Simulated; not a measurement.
# C₃H₉Bi: a spread of methods and bases

How do the results and run time of C₃H₉Bi respond when the settings are drawn wide?

Method: the settings change from run to run; program: unnamed code, Gaussian basis.

## Step 1: The relaxed structure

The geometry comes from an earlier relaxation with PBE0-D4 in a triple-zeta def2 set; it is a stationary point, not always the lowest conformer. Bi takes a core potential in def2 sets; no spin-orbit term is included.

SMILES `[CH3][Bi]([CH3])[CH3]`, 13 atoms, charge 0, spin multiplicity 1.

Atoms are counted from 1 here; the program's logs count them from 0.

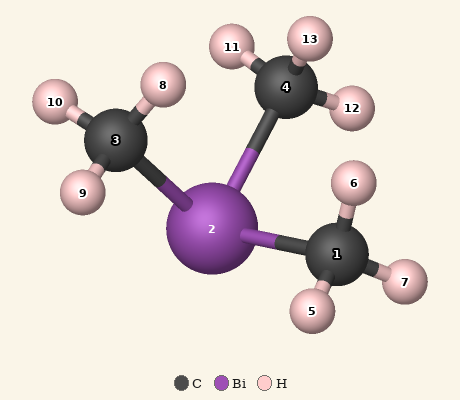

The structure; carbon dark grey, bismuth purple, hydrogen pink; atoms are numbered from 1 in the order of the file.

Coordinates:

```mol
C3H9Bi
  3D, bonds by distance, orders not assigned

 13 12  0  0  0  0  0  0  0  0999 V2000
   -1.1174    1.4992   -0.2518 C   0  0
    0.6545    0.3449   -1.0301 Bi  0  0
    1.5900    0.1634    1.0118 C   0  0
   -0.4042   -1.6368   -0.8570 C   0  0
   -0.8089    2.5156   -0.0061 H   0  0
   -1.5026    1.0055    0.6402 H   0  0
   -1.8927    1.5335   -1.0177 H   0  0
    0.8295   -0.1477    1.7277 H   0  0
    2.0029    1.1278    1.3088 H   0  0
    2.3903   -0.5763    0.9798 H   0  0
    0.3198   -2.4452   -0.9615 H   0  0
   -1.1518   -1.7188   -1.6464 H   0  0
   -0.8888   -1.6999    0.1171 H   0  0
  1  2  8  0
  2  3  8  0
  2  4  8  0
  1  5  8  0
  1  6  8  0
  1  7  8  0
  3  8  8  0
  3  9  8  0
  3 10  8  0
  4 11  8  0
  4 12  8  0
  4 13  8  0
M  END
```

## Step 2: PBE0-DH/x2c-TZVPPall

Set apart from the defaults: multiplicity 3, finite nuclei, a point charge of 1.00 e beside it.

File in.yaml:

```yaml
crystal:
  periodic: [false, false, false]
  atoms:
    - {symbol: C, position_ang: [-1.117420, 1.499190, -0.251814]}
    - {symbol: Bi, position_ang: [0.654468, 0.344902, -1.030132]}
    - {symbol: C, position_ang: [1.590009, 0.163445, 1.011825]}
    - {symbol: C, position_ang: [-0.404199, -1.636761, -0.857032]}
    - {symbol: H, position_ang: [-0.808880, 2.515618, -0.006092]}
    - {symbol: H, position_ang: [-1.502589, 1.005465, 0.640152]}
    - {symbol: H, position_ang: [-1.892669, 1.533540, -1.017664]}
    - {symbol: H, position_ang: [0.829456, -0.147708, 1.727694]}
    - {symbol: H, position_ang: [2.002866, 1.127849, 1.308779]}
    - {symbol: H, position_ang: [2.390336, -0.576258, 0.979764]}
    - {symbol: H, position_ang: [0.319782, -2.445247, -0.961499]}
    - {symbol: H, position_ang: [-1.151805, -1.718793, -1.646381]}
    - {symbol: H, position_ang: [-0.888756, -1.699942, 0.117101]}
basis:
  gaussian: {orbitals: x2c-TZVPPall, nuclear_model: gaussian, point_charges: [{charge: 1.00, position_ang: [7.028, -0.043, -0.433]}]}
magnetization: {spin_polarized: true, initial_magnetization: 2}
hamiltonian: {xc: {name: PBE0-DH}}
```

Launch:

```console
$ dft run in.yaml --threads 4 --pin off --events-out ev --progress --plain --max-ram 10444MiB
```

The program printed:

```text
Functional definition: PBE0-DH
  name "PBE0-DH"
  cite "Brémond & Adamo, J. Chem. Phys. 135, 024106 (2011) doi:10.1063/1.3604569"
  cite "Perdew, Burke & Ernzerhof, Phys. Rev. Lett. 77, 3865 (1996) doi:10.1103/PhysRevLett.77.3865"
  parameter a = 1/2
  parameter c = 1/8
  exchange = (1 - a)*pbe_x + a*exact_x
  correlation = (1 - c)*pbe_c + c*(mp2_os + mp2_ss)
2095 factors; integrals over basis functions are off by at most 9.9e-4 eV
mean field evaluation 1: about -589214.2111 eV, gradient 4.6e1 eV
mean field evaluation 2: about -589214.2219 eV, gradient 4.6e1 eV
mean field evaluation 4: about -589224.0135 eV, gradient 6.7e0 eV
mean field evaluation 8: about -589224.1692 eV, gradient 5.1e-1 eV
mean field evaluation 16: about -589224.1771 eV, gradient 3.2e-2 eV
mean field evaluation 32: about -589224.2250 eV, gradient 3.0e-1 eV
mean field evaluation 64: about -589215.2054 eV, gradient 4.0e1 eV
mean field -589224.22839498 eV, -21653.5910029887 hartree, gradient 4.0e-6 eV, S^2 2.013848; 5 other end points of the search recorded, 0 dependent functions left out
37 core orbitals not correlated: weight in the atoms' cores, before any rotation towards them, 1.000 or more for the frozen orbitals, at most 0.000 for the correlated occupied ones
reference -589224.22841921 eV, -21653.5910038792 hartree; 19, 17 occupied and 246, 248 virtual orbitals, 2095 factors
second order -32.43955181 eV of doubles, -0.00000000 eV of singles
Total energy: -589228.28336318 eV, -21653.7400203218 hartree
Relativity: scalar
```

Wall time 2 min (4 threads of Arm Neoverse V2, shared host); peak memory 1.8 GiB.

⟨S²⟩ 2.014.

## Step 3: PBE0/def2-TZVP

Set apart from the defaults: D3(BJ) dispersion, relativity set to none.

in.yaml: that of step 2 with these lines changed.

```diff
@@ -17,4 +17,4 @@
 basis:
-  gaussian: {orbitals: x2c-TZVPPall, nuclear_model: gaussian, point_charges: [{charge: 1.00, position_ang: [7.028, -0.043, -0.433]}]}
-magnetization: {spin_polarized: true, initial_magnetization: 2}
-hamiltonian: {xc: {name: PBE0-DH}}
+  gaussian: {orbitals: def2-TZVP}
+hamiltonian: {xc: {name: PBE0}, dispersion: d3bj, pseudopotentials: {relativity: none}}
+output: {forces: true}
```

The command is unchanged.

The program printed, cut to the lines that bear on the results:

```text
Functional definition: PBE0
  name "PBE0"
  cite "Adamo & Barone, J. Chem. Phys. 110, 6158 (1999) doi:10.1063/1.478522"
  cite "Perdew, Burke & Ernzerhof, Phys. Rev. Lett. 77, 3865 (1996) doi:10.1103/PhysRevLett.77.3865"
  parent pbe
[...]
1341 factors; their error is unknown
[...]
mean field -9095.41776701 eV, -334.2504378420 hartree, gradient 1.8e-5 eV, S^2 0.000000; 0 other end points of the search recorded, 0 dependent functions left out
[...]
reference -9095.41780134 eV, -334.2504391037 hartree; 25, 25 occupied and 172, 172 virtual orbitals, 1341 factors
Total energy: -9095.67512574 eV, -334.2598956011 hartree
Atom 0 at    -1.117420     1.499190    -0.251814 Å, force    -0.006045     0.006760    -0.000160 eV/Å
Atom 1 at     0.654468     0.344902    -1.030132 Å, force     0.000042     0.000006    -0.000132 eV/Å
[...]
Atom 3 at    -0.404199    -1.636761    -0.857032 Å, force    -0.002644    -0.008176    -0.002996 eV/Å
Atom 4 at    -0.808880     2.515618    -0.006092 Å, force     0.001394    -0.004615    -0.001095 eV/Å
Atom 5 at    -1.502589     1.005465     0.640152 Å, force     0.002628    -0.003359     0.000224 eV/Å
Atom 6 at    -1.892669     1.533540    -1.017664 Å, force     0.004323    -0.001839     0.001513 eV/Å
Atom 7 at     0.829456    -0.147708     1.727694 Å, force    -0.003380    -0.000291    -0.002577 eV/Å
Atom 8 at     2.002866     1.127849     1.308779 Å, force    -0.002819    -0.002491    -0.003155 eV/Å
Atom 9 at     2.390336    -0.576258     0.979764 Å, force    -0.003817     0.002104    -0.002273 eV/Å
Atom 10 at     0.319782    -2.445247    -0.961499 Å, force    -0.000827     0.004859     0.000643 eV/Å
Atom 11 at    -1.151805    -1.718793    -1.646381 Å, force     0.003205     0.002834     0.002477 eV/Å
Atom 12 at    -0.888756    -1.699942     0.117101 Å, force     0.001049     0.003777     0.001639 eV/Å
Dipole moment:     0.018340     0.009763    -0.028956 e Å
```

Wall time 3.3 s (4 threads of Arm Neoverse V2, shared host); peak memory 0.49 GiB.

Largest force 0.009 eV/Å, dipole 0.17 D.

## Step 4: LC-wPBE/def2-TZVP

in.yaml: that of step 3 with these lines changed.

```diff
@@ -18,3 +18,3 @@
   gaussian: {orbitals: def2-TZVP}
-hamiltonian: {xc: {name: PBE0}, dispersion: d3bj, pseudopotentials: {relativity: none}}
+hamiltonian: {xc: {name: LC-wPBE}}
 output: {forces: true}
```

Launched as before.

The program printed, cut to the lines that bear on the results:

```text
Functional definition: LC-wPBE
  name "LC-wPBE"
  cite "Vydrov & Scuseria, J. Chem. Phys. 125, 234109 (2006) doi:10.1063/1.2409292"
  cite "Heyd & Scuseria, J. Chem. Phys. 120, 7274 (2004) doi:10.1063/1.1668634"
  cite "Ernzerhof & Perdew, J. Chem. Phys. 109, 3313 (1998) doi:10.1063/1.476928"
  cite "Perdew, Burke & Ernzerhof, Phys. Rev. Lett. 77, 3865 (1996) doi:10.1103/PhysRevLett.77.3865"
  parent pbe
[...]
1296 factors; their error is unknown
512 factors; integrals over basis functions are off by at most 1.7e-5 eV
[...]
mean field -9098.49355149 eV, -334.3634708368 hartree, gradient 3.6e-5 eV, S^2 0.000000; 0 other end points of the search recorded, 0 dependent functions left out
[...]
reference -9098.49355150 eV, -334.3634708371 hartree; 25, 25 occupied and 172, 172 virtual orbitals, 1296 factors
Total energy: -9098.49355150 eV, -334.3634708371 hartree
[...]
Atom 3 at    -0.404199    -1.636761    -0.857032 Å, force     0.185787     0.335865    -0.043058 eV/Å
Atom 4 at    -0.808880     2.515618    -0.006092 Å, force    -0.034821    -0.035387    -0.003827 eV/Å
Atom 5 at    -1.502589     1.005465     0.640152 Å, force     0.003861     0.038243    -0.041522 eV/Å
Atom 6 at    -1.892669     1.533540    -1.017664 Å, force     0.017664     0.012257     0.045023 eV/Å
Atom 7 at     0.829456    -0.147708     1.727694 Å, force     0.050988     0.015366    -0.019429 eV/Å
Atom 8 at     2.002866     1.127849     1.308779 Å, force    -0.008364    -0.048362     0.008299 eV/Å
Atom 9 at     2.390336    -0.576258     0.979764 Å, force    -0.027099     0.034081     0.024205 eV/Å
Atom 10 at     0.319782    -2.445247    -0.961499 Å, force    -0.046675     0.016447     0.006010 eV/Å
Atom 11 at    -1.151805    -1.718793    -1.646381 Å, force     0.024594    -0.018785     0.039119 eV/Å
Atom 12 at    -0.888756    -1.699942     0.117101 Å, force     0.016217    -0.015850    -0.051903 eV/Å
Dipole moment:     0.026711     0.014217    -0.042173 e Å
```

Run time: 3 s. Hardware: 4 threads of Arm Neoverse V2, shared host; peak memory 0.35 GiB.

Largest force 0.660 eV/Å, dipole 0.25 D.

## Step 5: r2SCAN0/def2-SVP

in.yaml: that of step 4 with these lines changed.

```diff
@@ -17,4 +17,3 @@
 basis:
-  gaussian: {orbitals: def2-TZVP}
-hamiltonian: {xc: {name: LC-wPBE}}
-output: {forces: true}
+  gaussian: {orbitals: def2-SVP}
+hamiltonian: {xc: {name: r2SCAN0}}
```

The command is unchanged.

The program printed, cut to the lines that bear on the results:

```text
Functional definition: r2SCAN0
  name "r2SCAN0"
  cite "Bursch, Neugebauer, Ehlert & Grimme, J. Chem. Phys. 156, 134105 (2022) doi:10.1063/5.0086040"
  cite "Furness, Kaplan, Ning, Perdew & Sun, J. Phys. Chem. Lett. 11, 8208 (2020) doi:10.1021/acs.jpclett.0c02405"
  cite "Furness, Kaplan, Ning, Perdew & Sun, J. Phys. Chem. Lett. 11, 9248 (2020) doi:10.1021/acs.jpclett.0c03077"
  parent r2scan
[...]
1356 factors; their error is unknown
[...]
mean field -9094.24477514 eV, -334.2073311859 hartree, gradient 3.0e-5 eV, S^2 0.000000; 0 other end points of the search recorded, 0 dependent functions left out
reference -9094.24478365 eV, -334.2073314986 hartree; 25, 25 occupied and 88, 88 virtual orbitals, 1356 factors
Total energy: -9094.24478365 eV, -334.2073314986 hartree
```

Wall time 2.4 s (4 threads of Arm Neoverse V2, shared host).

## Step 6: PBE/x2c-TZVPPall

This run has atoms shaken by 0.03 Å.

File in.yaml:

```yaml
crystal:
  periodic: [false, false, false]
  atoms:
    - {symbol: C, position_ang: [-1.082214, 1.480368, -0.216747]}
    - {symbol: Bi, position_ang: [0.646981, 0.323296, -1.032462]}
    - {symbol: C, position_ang: [1.598184, 0.106850, 1.082005]}
    - {symbol: C, position_ang: [-0.421829, -1.655866, -0.875851]}
    - {symbol: H, position_ang: [-0.824362, 2.510703, -0.020407]}
    - {symbol: H, position_ang: [-1.499517, 0.935061, 0.616847]}
    - {symbol: H, position_ang: [-1.882032, 1.508903, -1.016222]}
    - {symbol: H, position_ang: [0.842333, -0.155914, 1.733007]}
    - {symbol: H, position_ang: [2.046873, 1.129208, 1.343558]}
    - {symbol: H, position_ang: [2.373238, -0.589832, 0.946002]}
    - {symbol: H, position_ang: [0.333396, -2.446639, -0.921835]}
    - {symbol: H, position_ang: [-1.193170, -1.694336, -1.642788]}
    - {symbol: H, position_ang: [-0.877917, -1.708337, 0.079891]}
basis:
  gaussian: {orbitals: x2c-TZVPPall}
hamiltonian: {xc: {name: PBE}}
output: {forces: true}
```

Launched as before.

The program printed, cut to the lines that bear on the results:

```text
Functional definition: PBE
  name "PBE"
  cite "Perdew, Burke & Ernzerhof, Phys. Rev. Lett. 77, 3865 (1996) doi:10.1103/PhysRevLett.77.3865"
  parent pbe
[...]
1908 factors; their error is unknown
[...]
mean field -589391.61005486 eV, -21659.7421655341 hartree, gradient 3.1e-5 eV, S^2 0.000000; 0 other end points of the search recorded, 0 dependent functions left out
[...]
reference -589391.61010090 eV, -21659.7421672262 hartree; 55, 55 occupied and 247, 247 virtual orbitals, 1908 factors
Total energy: -589391.61010090 eV, -21659.7421672262 hartree
Relativity: scalar
Atom 0 at    -1.082214     1.480368    -0.216747 Å, force    -1.277808    -0.100931    -1.491977 eV/Å
Atom 1 at     0.646981     0.323296    -1.032462 Å, force     0.704100     0.141366     0.162144 eV/Å
Atom 2 at     1.598184     0.106850     1.082005 Å, force     1.072548     3.139417    -1.810798 eV/Å
Atom 3 at    -0.421829    -1.655866    -0.875851 Å, force     0.520860     0.089035    -0.476712 eV/Å
Atom 4 at    -0.824362     2.510703    -0.020407 Å, force     0.208067     0.369676     0.423894 eV/Å
Atom 5 at    -1.499517     0.935061     0.616847 Å, force    -0.074943     0.016637     0.609335 eV/Å
Atom 6 at    -1.882032     1.508903    -1.016222 Å, force     0.641461    -0.065667     0.575264 eV/Å
Atom 7 at     0.842333    -0.155914     1.733007 Å, force    -1.588443    -0.752440     1.595148 eV/Å
Atom 8 at     2.046873     1.129208     1.343558 Å, force    -0.584869    -1.267366    -0.241601 eV/Å
Atom 9 at     2.373238    -0.589832     0.946002 Å, force     1.089216    -1.170858     0.144734 eV/Å
Atom 10 at     0.333396    -2.446639    -0.921835 Å, force    -0.131592    -0.120197    -0.380804 eV/Å
Atom 11 at    -1.193170    -1.694336    -1.642788 Å, force     0.037812    -0.291020    -0.284840 eV/Å
Atom 12 at    -0.877917    -1.708337     0.079891 Å, force    -0.616408     0.012349     1.176213 eV/Å
Dipole moment:    -0.008308     0.006729    -0.056391 e Å
```

Run time: 6 s. Hardware: 4 threads of Arm Neoverse V2, shared host; peak memory 0.59 GiB.

Largest force 3.780 eV/Å, dipole 0.28 D.

(Continued in part 2 of 2.)
